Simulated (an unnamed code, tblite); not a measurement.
**The cluster Si2Au: spin states and exact exchange**

Aim: set other spin states of the cluster Si2Au against its doublet, on many levels of theory.

The runs use the unnamed code, Gaussian basis; as each input shows.

Plan: quartet, relaxed (GFN1-xTB, GFN2-xTB, PBE0-D4/def2-TZVP, PBE-D4/def2-TZVP, r2SCAN-D4/def2-TZVP, B3LYP-D4/def2-TZVP, r2SCANh-D4/def2-TZVP, LC-ωPBE/def2-TZVP, r2SCAN0-D4/def2-TZVP, LDA/def2-TZVP, LC-ωPBE(0.10)/def2-TZVP, LC-ωPBE(0.15)/def2-TZVP, LC-ωPBE(0.20)/def2-TZVP, LC-ωPBE(0.30)/def2-TZVP, CCSD(T)/def2-TZVPP, MP2/def2-TZVP, RPA/def2-TZVP); the doublet's energies come from earlier runs.

### 1 The geometry

The doublet was relaxed beforehand with PBE-D4/def2-TZVP. At that level it is the lowest of the isomers that a small search found.

3 atoms, charge 0, spin multiplicity 2.

Atoms are counted from 1 here; the program's logs count them from 0.

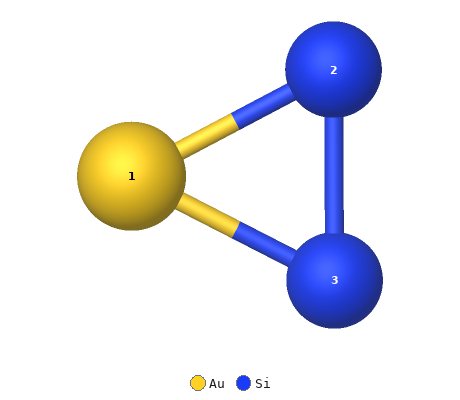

The structure; gold amber, silicon blue; atoms are numbered from 1 in the order of the file.

Au takes a core potential in the def2 sets. No spin-orbit coupling is included.

### 2 Relaxing the quartet

Input file in.yaml:

```yaml
crystal:
  periodic: [false, false, false]
  atoms:
    - {symbol: Au, position_ang: [-1.366324, -0.383767, 0.083168]}
    - {symbol: Si, position_ang: [0.377414, 1.248998, -0.186662]}
    - {symbol: Si, position_ang: [0.988911, -0.865231, 0.103494]}
basis:
  gaussian: {orbitals: def2-TZVP}
magnetization: {spin_polarized: true, initial_magnetization: 3}
hamiltonian: {xc: pbe, dispersion: d4}
scf: {lower_state_search: "off"}
output: {orbitals: {seedname: orbitals}}
relax: {f_tol: 0.02, max_steps: 100}
```

Run with:

```sh
$ dft run in.yaml --threads 4 --pin off --events-out ev --progress --plain --max-ram 3916MiB
```

Output, shortened:

```text
Functional definition: PBE
  name "PBE"
  cite "Perdew, Burke & Ernzerhof, Phys. Rev. Lett. 77, 3865 (1996) doi:10.1103/PhysRevLett.77.3865"
  parent pbe
[...]
862 factors; their error is unknown
[...]
mean field -19439.74426907 eV, -714.3974251564 hartree, gradient 7.5e-6 eV, S^2 3.754689; 0 other end points of the search recorded, 0 dependent functions left out
[...]
reference -19439.74430360 eV, -714.3974264255 hartree; 25, 22 occupied and 89, 92 virtual orbitals, 862 factors
relax step   1: F+E_penalty+E_count = -19439.88417464 eV  Δ(F+E_penalty+E_count) = +0.000e0 eV  max|allowed force component| = 8.070e-1 eV/Å  Δτ_max = 0.0000 Å  (20 SCF iters, accepted)
[...]
relax step   2: F+E_penalty+E_count = -19439.91506037 eV  Δ(F+E_penalty+E_count) = -3.089e-2 eV  max|allowed force component| = 2.012e-1 eV/Å  Δτ_max = 0.0369 Å  (22 SCF iters, accepted)
[...]
relax step   3: F+E_penalty+E_count = -19439.91746404 eV  Δ(F+E_penalty+E_count) = -2.404e-3 eV  max|allowed force component| = 1.159e-2 eV/Å  Δτ_max = 0.0138 Å  (21 SCF iters, accepted)
Total energy: -19439.91749873 eV, -714.4037912289 hartree
Atom 0 at    -1.415053    -0.397454     0.086134 Å, force    -0.011592    -0.003256     0.000706 eV/Å
Atom 1 at     0.399816     1.262625    -0.189076 Å, force     0.005546     0.002492    -0.000471 eV/Å
Atom 2 at     1.015238    -0.865172     0.102942 Å, force     0.006046     0.000764    -0.000234 eV/Å
Dipole moment:     0.460593     0.129369    -0.028036 e Å
Checks for a lower state left out: stability, starts, cluster_reference, orbital_swaps, neighbouring_geometries, increment
```

Wall time 3.1 s (4 threads of Arm Neoverse V2, shared host).

Along the way:

| step | energy from step 1 (eV) | largest force component (eV/Å) |
| --- | --- | --- |
| 1 | 0.0000 | 0.8070 |
| 2 | -0.0309 | 0.2012 |
| 3 | -0.0333 | 0.0116 |

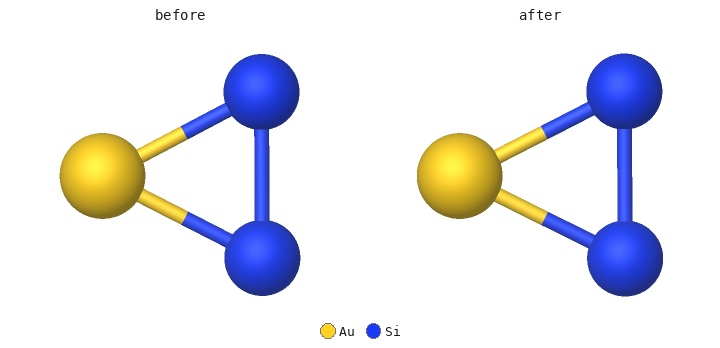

The geometry before (left) and after (right).

Close pairs (by a distance rule), those that changed most:

| bond | before (Å) | after (Å) | change (Å) |
| --- | --- | --- | --- |
| Au1–Si3 | 2.404 | 2.475 | +0.071 |
| Au1–Si2 | 2.404 | 2.475 | +0.071 |
| Si2–Si3 | 2.220 | 2.234 | +0.014 |

### 3 Quartet, GFN1-xTB

Tight binding, by tblite at 300 K electronic temperature and without a spin-polarisation term:

```python
tblite.interface.Calculator('GFN1-xTB', numbers, positions, charge=0, uhf=3).singlepoint()
```

Energy -200.8621 eV.

### 4 Quartet, GFN2-xTB

Tight binding, by tblite at 300 K electronic temperature and without a spin-polarisation term:

```python
tblite.interface.Calculator('GFN2-xTB', numbers, positions, charge=0, uhf=3).singlepoint()
```

Energy -193.9984 eV.

### 5 Quartet, PBE0-D4/def2-TZVP

start.molden holds the orbitals of an earlier run on this state, given as this run's starting guess.

Input file in.yaml:

```yaml
crystal:
  periodic: [false, false, false]
  atoms:
    - {symbol: Au, position_ang: [-1.415053, -0.397454, 0.086134]}
    - {symbol: Si, position_ang: [0.399816, 1.262625, -0.189076]}
    - {symbol: Si, position_ang: [1.015238, -0.865172, 0.102942]}
basis:
  gaussian: {orbitals: def2-TZVP, initial_orbitals: start.molden}
magnetization: {spin_polarized: true, initial_magnetization: 3}
hamiltonian: {xc: pbe0, dispersion: d4}
output: {orbitals: {seedname: orbitals}}
```

Launched as before.

Output, shortened:

```text
Functional definition: PBE0
  name "PBE0"
  cite "Adamo & Barone, J. Chem. Phys. 110, 6158 (1999) doi:10.1063/1.478522"
  cite "Perdew, Burke & Ernzerhof, Phys. Rev. Lett. 77, 3865 (1996) doi:10.1103/PhysRevLett.77.3865"
  parent pbe
[...]
947 factors; their error is unknown
[...]
mean field -19439.45770213 eV, -714.3868940156 hartree, gradient 9.7e-6 eV, S^2 3.760410; 11 other end points of the search recorded, 0 dependent functions left out
reference -19439.45772810 eV, -714.3868949699 hartree; 25, 22 occupied and 89, 92 virtual orbitals, 947 factors
Total energy: -19439.57507681 eV, -714.3912074554 hartree
```

Run time: 16 s. Hardware: 4 threads of Arm Neoverse V2, shared host.

From the report: HOMO -4.25 eV, LUMO -4.16 eV (over both spins); ⟨S²⟩ 3.760 (pure: 3.75); the next solution that the search met lies 0.181 eV higher.

### 6 Quartet, PBE-D4/def2-TZVP

Changes to in.yaml since step 5:

```diff
@@ -9,3 +9,4 @@
 magnetization: {spin_polarized: true, initial_magnetization: 3}
-hamiltonian: {xc: pbe0, dispersion: d4}
+hamiltonian: {xc: pbe, dispersion: d4}
+scf: {omitted_lower_state_checks: [starts]}
 output: {orbitals: {seedname: orbitals}}
```

Launched as before.

Output:

```text
Functional definition: PBE
  name "PBE"
  cite "Perdew, Burke & Ernzerhof, Phys. Rev. Lett. 77, 3865 (1996) doi:10.1103/PhysRevLett.77.3865"
  parent pbe
  parameter kappa = 0.804
  parameter beta = 0.06672455060314922
  exchange = pbe_x(kappa = kappa, mu = beta*pi^2/3)
  correlation = pbe_c(beta = beta)
these checks for a lower state are left out or cut short: starts
862 factors; their error is unknown
mean field evaluation 1: about -19439.6916 eV, gradient 6.7e0 eV
mean field evaluation 2: about -19439.7927 eV, gradient 1.7e-1 eV
mean field evaluation 4: about -19439.7779 eV, gradient 1.9e-3 eV
mean field evaluation 8: about -19439.7779 eV, gradient 1.3e-5 eV
mean field -19439.77785827 eV, -714.3986595367 hartree, gradient 5.0e-7 eV, S^2 3.754757; 0 other end points of the search recorded, 0 dependent functions left out
reference -19439.77789295 eV, -714.3986608113 hartree; 25, 22 occupied and 89, 92 virtual orbitals, 862 factors
Total energy: -19439.91749873 eV, -714.4037912289 hartree
Checks for a lower state left out: starts
```

It took 3.2 s on 4 threads of Arm Neoverse V2, shared host.

HOMO -3.59 eV, LUMO -4.90 eV (over both spins; with the spin held, an empty level of the minority spin lies below the top filled one); ⟨S²⟩ 3.755 (pure: 3.75).

### 7 Quartet, r2SCAN-D4/def2-TZVP

Changes to in.yaml since step 6:

```diff
@@ -9,3 +9,3 @@
 magnetization: {spin_polarized: true, initial_magnetization: 3}
-hamiltonian: {xc: pbe, dispersion: d4}
+hamiltonian: {xc: r2scan, dispersion: d4}
 scf: {omitted_lower_state_checks: [starts]}
```

The command is unchanged.

Output:

```text
Functional definition: r2SCAN
  name "r2SCAN"
  cite "Furness, Kaplan, Ning, Perdew & Sun, J. Phys. Chem. Lett. 11, 8208 (2020) doi:10.1021/acs.jpclett.0c02405"
  cite "Furness, Kaplan, Ning, Perdew & Sun, J. Phys. Chem. Lett. 11, 9248 (2020) doi:10.1021/acs.jpclett.0c03077"
  parent r2scan
  parameter k0 = 0.174
  parameter k1 = 0.065
  parameter a1 = 4.9479
  exchange = r2scan_x(k0 = k0, k1 = k1, a1 = a1)
  correlation = r2scan_c
these checks for a lower state are left out or cut short: starts
862 factors; their error is unknown
mean field evaluation 1: about -19446.5214 eV, gradient 4.7e0 eV
mean field evaluation 2: about -19446.5729 eV, gradient 1.1e-1 eV
mean field evaluation 4: about -19446.5598 eV, gradient 7.9e-4 eV
mean field evaluation 8: about -19446.5598 eV, gradient 2.8e-5 eV
mean field -19446.55979633 eV, -714.6478911635 hartree, gradient 4.3e-6 eV, S^2 3.763681; 0 other end points of the search recorded, 0 dependent functions left out
reference -19446.55981131 eV, -714.6478917140 hartree; 25, 22 occupied and 89, 92 virtual orbitals, 862 factors
Total energy: -19446.58415135 eV, -714.6487861941 hartree
Checks for a lower state left out: starts
```

Run time: 8.5 s. Hardware: 4 threads of Arm Neoverse V2, shared host.

Report: HOMO -3.87 eV, LUMO -4.79 eV (over both spins; with the spin held, an empty level of the minority spin lies below the top filled one); ⟨S²⟩ 3.764 (pure: 3.75).

### 8 Quartet, B3LYP-D4/def2-TZVP

Changes to in.yaml since step 7:

```diff
@@ -9,3 +9,3 @@
 magnetization: {spin_polarized: true, initial_magnetization: 3}
-hamiltonian: {xc: r2scan, dispersion: d4}
+hamiltonian: {xc: {name: B3LYP}, dispersion: d4}
 scf: {omitted_lower_state_checks: [starts]}
```

Launched as before.

Output, shortened:

```text
Functional definition: B3LYP
  name "B3LYP"
  cite "Stephens, Devlin, Chabalowski & Frisch, J. Phys. Chem. 98, 11623 (1994) doi:10.1021/j100096a001"
  cite "Becke, Phys. Rev. A 38, 3098 (1988) doi:10.1103/PhysRevA.38.3098"
  cite "Lee, Yang & Parr, Phys. Rev. B 37, 785 (1988) doi:10.1103/PhysRevB.37.785"
  cite "Vosko, Wilk & Nusair, Can. J. Phys. 58, 1200 (1980) doi:10.1139/p80-159"
[...]
912 factors; their error is unknown
[...]
mean field -19448.42189700 eV, -714.7163221009 hartree, gradient 8.8e-6 eV, S^2 3.756759; 0 other end points of the search recorded, 0 dependent functions left out
reference -19448.42209141 eV, -714.7163292454 hartree; 25, 22 occupied and 89, 92 virtual orbitals, 912 factors
Total energy: -19448.65783889 eV, -714.7249928054 hartree
Checks for a lower state left out: starts
```

Wall time 4.2 s (4 threads of Arm Neoverse V2, shared host).

From the report: HOMO -4.03 eV, LUMO -4.41 eV (over both spins; with the spin held, an empty level of the minority spin lies below the top filled one); ⟨S²⟩ 3.757 (pure: 3.75).

### 9 Quartet, r2SCANh-D4/def2-TZVP

Changes to in.yaml since step 8:

```diff
@@ -9,3 +9,3 @@
 magnetization: {spin_polarized: true, initial_magnetization: 3}
-hamiltonian: {xc: {name: B3LYP}, dispersion: d4}
+hamiltonian: {xc: {name: r2SCANh}, dispersion: d4}
 scf: {omitted_lower_state_checks: [starts]}
```

The command is unchanged.

Output, shortened:

```text
Functional definition: r2SCANh
  name "r2SCANh"
  cite "Bursch, Neugebauer, Ehlert & Grimme, J. Chem. Phys. 156, 134105 (2022) doi:10.1063/5.0086040"
  cite "Furness, Kaplan, Ning, Perdew & Sun, J. Phys. Chem. Lett. 11, 8208 (2020) doi:10.1021/acs.jpclett.0c02405"
  cite "Furness, Kaplan, Ning, Perdew & Sun, J. Phys. Chem. Lett. 11, 9248 (2020) doi:10.1021/acs.jpclett.0c03077"
  parent r2scan
[...]
862 factors; their error is unknown
[...]
mean field -19445.68498356 eV, -714.6157423871 hartree, gradient 3.3e-6 eV, S^2 3.765699; 0 other end points of the search recorded, 0 dependent functions left out
reference -19445.68499716 eV, -714.6157428869 hartree; 25, 22 occupied and 89, 92 virtual orbitals, 862 factors
Total energy: -19445.71330348 eV, -714.6167831250 hartree
Checks for a lower state left out: starts
```

Wall time 10 s (4 threads of Arm Neoverse V2, shared host).

From the report: HOMO -4.11 eV, LUMO -4.50 eV (over both spins; with the spin held, an empty level of the minority spin lies below the top filled one); ⟨S²⟩ 3.766 (pure: 3.75).

### 10 Quartet, LC-ωPBE/def2-TZVP

Changes to in.yaml since step 9:

```diff
@@ -9,3 +9,3 @@
 magnetization: {spin_polarized: true, initial_magnetization: 3}
-hamiltonian: {xc: {name: r2SCANh}, dispersion: d4}
+hamiltonian: {xc: {name: LC-wPBE}}
 scf: {omitted_lower_state_checks: [starts]}
```

The command is unchanged.

Output, shortened:

```text
Functional definition: LC-wPBE
  name "LC-wPBE"
  cite "Vydrov & Scuseria, J. Chem. Phys. 125, 234109 (2006) doi:10.1063/1.2409292"
  cite "Heyd & Scuseria, J. Chem. Phys. 120, 7274 (2004) doi:10.1063/1.1668634"
  cite "Ernzerhof & Perdew, J. Chem. Phys. 109, 3313 (1998) doi:10.1063/1.476928"
  cite "Perdew, Burke & Ernzerhof, Phys. Rev. Lett. 77, 3865 (1996) doi:10.1103/PhysRevLett.77.3865"
  parent pbe
[...]
862 factors; their error is unknown
283 factors; integrals over basis functions are off by at most 3.1e-5 eV
[...]
mean field -19440.46291921 eV, -714.4238350618 hartree, gradient 6.1e-6 eV, S^2 3.777763; 0 other end points of the search recorded, 0 dependent functions left out
reference -19440.46291921 eV, -714.4238350620 hartree; 25, 22 occupied and 89, 92 virtual orbitals, 862 factors
Total energy: -19440.46291921 eV, -714.4238350620 hartree
Checks for a lower state left out: starts
```

It took 4.4 s on 4 threads of Arm Neoverse V2, shared host.

From the report: HOMO -6.36 eV, LUMO -2.10 eV (over both spins); ⟨S²⟩ 3.778 (pure: 3.75).

### 11 Quartet, r2SCAN0-D4/def2-TZVP

Changes to in.yaml since step 10:

```diff
@@ -9,3 +9,3 @@
 magnetization: {spin_polarized: true, initial_magnetization: 3}
-hamiltonian: {xc: {name: LC-wPBE}}
+hamiltonian: {xc: {name: r2SCAN0}, dispersion: d4}
 scf: {omitted_lower_state_checks: [starts]}
```

Launched as before.

Output, shortened:

```text
Functional definition: r2SCAN0
  name "r2SCAN0"
  cite "Bursch, Neugebauer, Ehlert & Grimme, J. Chem. Phys. 156, 134105 (2022) doi:10.1063/5.0086040"
  cite "Furness, Kaplan, Ning, Perdew & Sun, J. Phys. Chem. Lett. 11, 8208 (2020) doi:10.1021/acs.jpclett.0c02405"
  cite "Furness, Kaplan, Ning, Perdew & Sun, J. Phys. Chem. Lett. 11, 9248 (2020) doi:10.1021/acs.jpclett.0c03077"
  parent r2scan
[...]
947 factors; their error is unknown
[...]
mean field -19444.40892085 eV, -714.5688479475 hartree, gradient 8.8e-6 eV, S^2 3.769143; 0 other end points of the search recorded, 0 dependent functions left out
reference -19444.40893239 eV, -714.5688483714 hartree; 25, 22 occupied and 89, 92 virtual orbitals, 947 factors
Total energy: -19444.44163712 eV, -714.5700502483 hartree
Checks for a lower state left out: starts
```

It took 11 s on 4 threads of Arm Neoverse V2, shared host.

HOMO -4.48 eV, LUMO -4.06 eV (over both spins); ⟨S²⟩ 3.769 (pure: 3.75).

[end of part 1 of 2]
